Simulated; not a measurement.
# ZrN: phonon dispersion

ZrN, cubic, space group Fm3̄m (No. 225), with a = 4.552 Å. The phonons were computed with PBEsol by linear response on a 4 × 4 × 4 mesh of wavevectors (a plane-wave cutoff of 420 eV and 20 × 20 × 20 k-points), at the computed lattice constants. The density of states is smoothed a little.

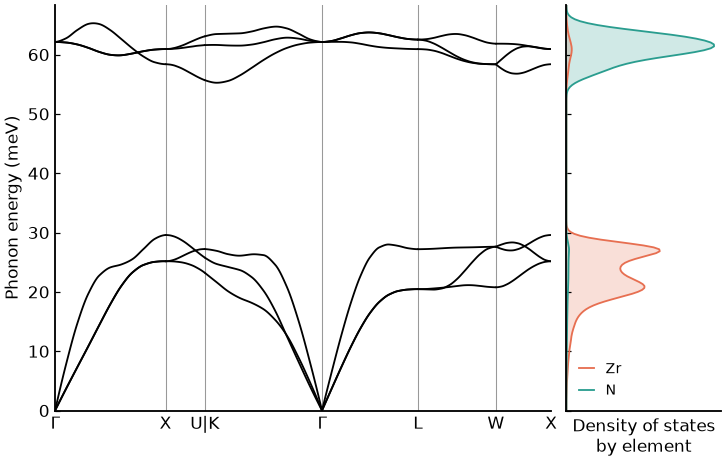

The primitive cell holds two atoms, which makes six branches: three acoustic ones and three optical ones. The highest frequency on these lines is 65.2 meV, between Γ and X, about 30 % of the way from Γ. A gap from 29.6 to 55.2 meV parts the acoustic from the optical branches. Zr has most of the kinetic energy under the gap (about 95 %), N over it (about 95 %). The density of states peaks near 61.4 meV; half of all modes lie below 29.6 meV. The slopes of the acoustic branches next to Γ give speeds of sound towards X of 4.1 km/s for the two transverse waves and 8.6 km/s for the longitudinal one.

Cost of the run (DFPT phonons, PBEsol, ZrN, 2 atoms, k-mesh 20×20×20, cutoff 420 eV, q-mesh 4×4×4): 13 min of wall time on 4 threads of Intel Xeon at 2.70GHz, shared host.
